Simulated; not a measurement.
# InSb: a changed input and its effect

System: InSb (Imm2, 2 atoms in the cell).
Method of run A: DFT PBEsol, scalar-relativistic, plane waves, PAW, PAW set soft_1, no spin polarisation.

The structure derives from a Materials Project entry. Text and figures count atoms from 1; the logs count them from 0 in places.

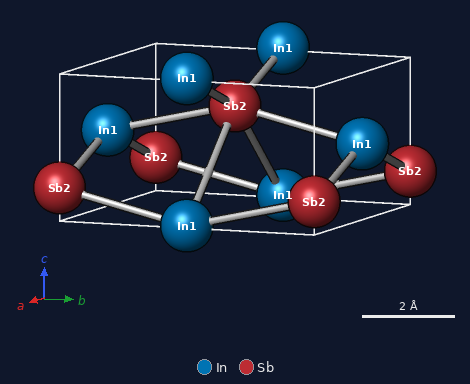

**Figure 1.** The input geometry (ball-and-stick view of the cell 2 times as large as that of the calculation, set on its symmetry axes, seen slightly off an axis; atoms are numbered from 1 in the order of the input). An atom can appear more than once, as a periodic image.

Input, run A:
```yaml
crystal:
  lattice:
    - [-2.7410516438, 3.0040453387, 1.6184077718]
    - [2.7410516438, -3.0040453387, 1.6184077718]
    - [2.7410516438, 3.0040453387, -1.6184077718]
  atoms:
    - { symbol: In, position: [0.5167778767, 0.0167778767, 0.5] }
    - { symbol: Sb, position: [0.2263016228, 0.2263016228, 0.0] }
basis:
  ecutwfc: 420
kpoints:
  mp_grid: { grid: [16, 16, 16] }
hamiltonian:
  xc: pbesol
  pseudopotentials: { kind: paw, paw: { folder: soft_1 } }
scf:
  occupations: { method: gaussian, width: 0.15 }
output:
  forces: true
  stress: true
  eigenvalues: true
```

Launched with:
```bash
dft run input.yaml --threads 2 --pin off --max-ram 4096MiB --backend cpu --events-out ev --progress --plain --runs-dir out
```

Hardware: 2 threads of Arm Neoverse N1, 98 GiB of memory available, shared host.

Output, shortened to warnings, some set-up lines, iterations and results (run A):
```
Warning: [file] the record states the generating functional pbe (its physics header spells it `PBE`), which answers neither for hamiltonian.xc's functional nor for the pbesol family's — results may be inconsistent (PPs are generated against a specific XC)
Warning: [file] the record states the generating functional pbe (its physics header spells it `PBE`), which answers neither for hamiltonian.xc's functional nor for the pbesol family's — results may be inconsistent (PPs are generated against a specific XC)
Basis set: ecut = 420 eV, 1059 PW (Γ), exchange–correlation on 60×60×60 points (8 copies of the dense FFT grid, shifted against one another)
Symmetry: 4 space group operations
k-points: 621 of 4096 (time reversal used)
Initial density: superposition of atomic densities (chi_scale 0.1, normalization cell, long waves kept (reshape's long-wave potential 0.00 eV rms))
[...]
SCF iter   1: F=—  HF=-11933.677975 eV  |F-HF|=—  |Δ(HF+E_count)|=         —  Δρ=1.78e-2  dr2=1.88e-1  ethr=3.10e-3  ⟨swp⟩=5.9  Hψ=58367  notcnv=0
SCF iter   2: F=—  HF=-11933.634382 eV  |F-HF|=—  |Δ(HF+E_count)|=   4.36e-2  Δρ=1.10e-2  dr2=6.81e-2  ethr=6.70e-4  ⟨swp⟩=2.0  Hψ=17686  notcnv=0  defer=5
SCF iter   3: F=—  HF=-11933.617579 eV  |F-HF|=—  |Δ(HF+E_count)|=   1.68e-2  Δρ=1.83e-3  dr2=1.83e-3  ethr=2.43e-4  ⟨swp⟩=2.9  Hψ=20183  notcnv=0  defer=5
SCF iter   4: F=—  HF=-11933.617347 eV  |F-HF|=—  |Δ(HF+E_count)|=   2.33e-4  Δρ=3.41e-4  dr2=5.22e-5  ethr=6.54e-6  ⟨swp⟩=2.3  Hψ=15816  notcnv=0  defer=5
SCF iter   5: F=—  HF=-11933.617355 eV  |F-HF|=—  |Δ(HF+E_count)|=   8.07e-6  Δρ=9.44e-5  dr2=4.56e-6  ethr=1.86e-7  ⟨swp⟩=2.3  Hψ=17867  notcnv=0  defer=26
SCF iter   6: F=—  HF=-11933.617354 eV  |F-HF|=—  |Δ(HF+E_count)|=   7.62e-7  Δρ=2.80e-5  dr2=5.95e-7  ethr=1.63e-8  ⟨swp⟩=2.1  Hψ=16611  notcnv=0  defer=26
SCF iter   7: F=-11933.617354 eV  HF=-11933.617354 eV  |F-HF|=6.24e-9  |Δ(HF+E_count)|=   3.20e-8  Δρ=5.03e-6  dr2=2.13e-8  ethr=3.57e-10  ⟨swp⟩=7.4  Hψ=55999  notcnv=0
SCF 1 converged in 7 iterations: F = -11933.617354 eV  dr2 = 2.13e-8
SCF converged after 7 iterations
Free energy (F): -11933.617354 eV
Harris-Foulkes:  -11933.617354 eV  (|F-HF|=6.24e-9)
Internal energy: -11933.608903 eV  (E = F + TS)
E sigma→0 (E₀):  -11933.613129 eV
Entropy (-TS):   -0.008450 eV (-4.225 meV/atom)
Fermi energy:    10.760821 eV
--- Per-component energies (eV) ---
  E_band       = -171.087104
  E_kinetic    = 381.558764
  E_local      = -2512.774984  (includes V_loc(G=0)·N_el)
  E_nonlocal   = 719.752030
  E_hartree    = 1027.165833
  E_xc         = -240.901581
  E_vxc        = -181.633639  (∫ρ·V_xc dr)
  E_paw        = -8604.257090  (= ΣΔE_a)
  E_vpaw       = -632.319445  (= ΣTr[D̂ρ^β])
  E_aug_tail   = 0.000273  (compensation charges beyond the density's cutoff)
  E_ewald      = -2704.719908
  E_core_change = 0.567759  (= ΣΔE_core)
  E_smearing   = -0.008450  (= −TS)
  E_closure    = -0.000000  (closes the sum)
  Σ components = -11933.617354   (vs F -11933.617354, Δ=0.00e0)
--- Forces (eV/Å), atoms counted from 1 ---
  atom   1  In     0.00000000    -0.00000000     0.23151811
  atom   2  Sb     0.00000000     0.00000000    -0.23151871
  max |Σ_I F_I| component: 5.91e-7 eV/Å
--- Stress (GPa, compression-positive) ---
        5.163308       0.000000      -0.000000
        0.000000      -2.583968      -0.000000
       -0.000000      -0.000000      -0.316916
  P = ⅓ Tr σ = 0.7541 GPa (7.541 kbar)
```

The input of run B differs as follows (lines with − go, lines with + come):
```diff
-    - { symbol: In, position: [0.5167778767, 0.0167778767, 0.5] }
-    - { symbol: Sb, position: [0.2263016228, 0.2263016228, 0.0] }
+    - { symbol: In, position: [0.6595610008, 0.1771206559, 0.4824403449] }
+    - { symbol: Sb, position: [0.0916591069, 0.0751005944, 0.0165585125] }
```

Predict how the results change.

With the same functional and potentials, run B lies 12.0 meV per atom higher. The pressure goes from 0.75 to 1.04 GPa. The largest force goes from 0.232 to 0.749 eV/Å. The number of SCF iterations is the same. The irreducible k-points go from 621 to 1098. On the same kind of shared host run B took about 1.8 times as long.

Output, shortened to warnings, some set-up lines, iterations and results (run B):
```
Warning: [file] the record states the generating functional pbe (its physics header spells it `PBE`), which answers neither for hamiltonian.xc's functional nor for the pbesol family's — results may be inconsistent (PPs are generated against a specific XC)
Warning: [file] the record states the generating functional pbe (its physics header spells it `PBE`), which answers neither for hamiltonian.xc's functional nor for the pbesol family's — results may be inconsistent (PPs are generated against a specific XC)
Basis set: ecut = 420 eV, 1059 PW (Γ), exchange–correlation on 60×60×60 points (8 copies of the dense FFT grid, shifted against one another)
Symmetry: 2 space group operations
k-points: 1098 of 4096 (time reversal used)
Initial density: superposition of atomic densities (chi_scale 0.1, normalization cell, long waves kept (reshape's long-wave potential 0.00 eV rms))
[...]
SCF iter   1: F=—  HF=-11933.655002 eV  |F-HF|=—  |Δ(HF+E_count)|=         —  Δρ=1.76e-2  dr2=1.87e-1  ethr=3.10e-3  ⟨swp⟩=5.8  Hψ=102490  notcnv=0
SCF iter   2: F=—  HF=-11933.610783 eV  |F-HF|=—  |Δ(HF+E_count)|=   4.42e-2  Δρ=1.08e-2  dr2=6.78e-2  ethr=6.68e-4  ⟨swp⟩=2.0  Hψ=30991  notcnv=0  defer=13
SCF iter   3: F=—  HF=-11933.593550 eV  |F-HF|=—  |Δ(HF+E_count)|=   1.72e-2  Δρ=1.80e-3  dr2=1.79e-3  ethr=2.42e-4  ⟨swp⟩=2.9  Hψ=36041  notcnv=0  defer=13
SCF iter   4: F=—  HF=-11933.593316 eV  |F-HF|=—  |Δ(HF+E_count)|=   2.34e-4  Δρ=3.48e-4  dr2=5.78e-5  ethr=6.38e-6  ⟨swp⟩=2.3  Hψ=28160  notcnv=0  defer=13
SCF iter   5: F=—  HF=-11933.593323 eV  |F-HF|=—  |Δ(HF+E_count)|=   6.26e-6  Δρ=9.99e-5  dr2=5.58e-6  ethr=2.06e-7  ⟨swp⟩=2.2  Hψ=30285  notcnv=0  defer=62
SCF iter   6: F=—  HF=-11933.593322 eV  |F-HF|=—  |Δ(HF+E_count)|=   8.19e-7  Δρ=3.18e-5  dr2=7.98e-7  ethr=1.99e-8  ⟨swp⟩=2.1  Hψ=29024  notcnv=0  defer=64
SCF iter   7: F=-11933.593322 eV  HF=-11933.593322 eV  |F-HF|=1.13e-8  |Δ(HF+E_count)|=   9.29e-8  Δρ=7.08e-6  dr2=4.39e-8  ethr=3.57e-10  ⟨swp⟩=5.0  Hψ=100763  notcnv=0
SCF 1 converged in 7 iterations: F = -11933.593322 eV  dr2 = 4.39e-8
SCF converged after 7 iterations
Free energy (F): -11933.593322 eV
Harris-Foulkes:  -11933.593322 eV  (|F-HF|=1.13e-8)
Internal energy: -11933.584928 eV  (E = F + TS)
E sigma→0 (E₀):  -11933.589125 eV
Entropy (-TS):   -0.008393 eV (-4.197 meV/atom)
Fermi energy:    10.772712 eV
--- Per-component energies (eV) ---
  E_band       = -171.067798
  E_kinetic    = 381.571526
  E_local      = -2516.841371  (includes V_loc(G=0)·N_el)
  E_nonlocal   = 719.729120
  E_hartree    = 1029.127306
  E_xc         = -240.981399
  E_vxc        = -181.723942  (∫ρ·V_xc dr)
  E_paw        = -8604.100880  (= ΣΔE_a)
  E_vpaw       = -632.053953  (= ΣTr[D̂ρ^β])
  E_aug_tail   = 0.000264  (compensation charges beyond the density's cutoff)
  E_ewald      = -2702.657252
  E_core_change = 0.567759  (= ΣΔE_core)
  E_smearing   = -0.008393  (= −TS)
  E_closure    = -0.000000  (closes the sum)
  Σ components = -11933.593322   (vs F -11933.593322, Δ=0.00e0)
--- Forces (eV/Å), atoms counted from 1 ---
  atom   1  In     0.00000000     0.74943449     0.00814758
  atom   2  Sb     0.00000000    -0.74942368    -0.00814531
  max |Σ_I F_I| component: 1.08e-5 eV/Å
--- Stress (GPa, compression-positive) ---
        0.701068       0.000000       0.000000
        0.000000       2.378000       0.477064
        0.000000       0.477064       0.037021
  P = ⅓ Tr σ = 1.0387 GPa (10.387 kbar)
```

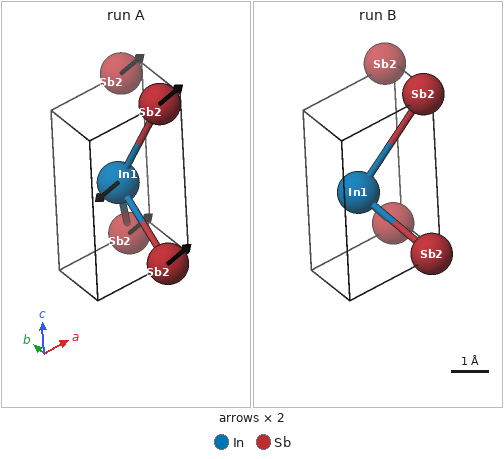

**Figure 2.** The two input geometries at one scale (ball-and-stick view of the reduced cell, seen slightly off an axis). The black arrows on the first give the shifts of the atoms relative to the cell, with their mean removed, magnified 2 times. The largest moves, 0.51 Å, are those of In1 and Sb2. By element the largest moves are In 0.51 Å, Sb 0.51 Å. (The mean shift of all atoms is removed.) The cell doesn't change. Among the contacts that change: In1–Sb2 3.576 → 3.036 Å.

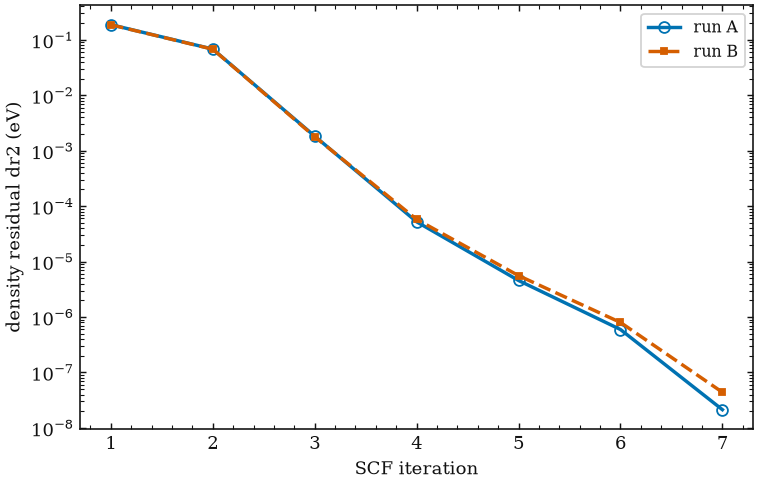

**Figure 3.** Convergence of the two runs: density residual dr2 against the SCF iteration. Run A takes 7 iterations in all, and run B takes 7.

The two runs side by side:

| quantity | run A | run B |
| --- | --- | --- |
| outcome | converged | converged |
| free energy per atom (eV) | −5966.8087 | −5966.7967 |
| energy per atom, smearing taken to zero (eV) | −5966.8066 | −5966.7946 |
| gap on the mesh (eV) | 0.00 | 0.00 |
| pressure (GPa) | 0.75 | 1.04 |
| largest force (eV/Å) | 0.232 | 0.749 |
| SCF iterations | 7 | 7 |
| irreducible k-points | 621 | 1098 |
| plane waves at Γ | 1059 | 1059 |
| wall time (shared host) | 48 s | 88 s |

For both runs: Warnings: the PAW datasets were made with another functional.
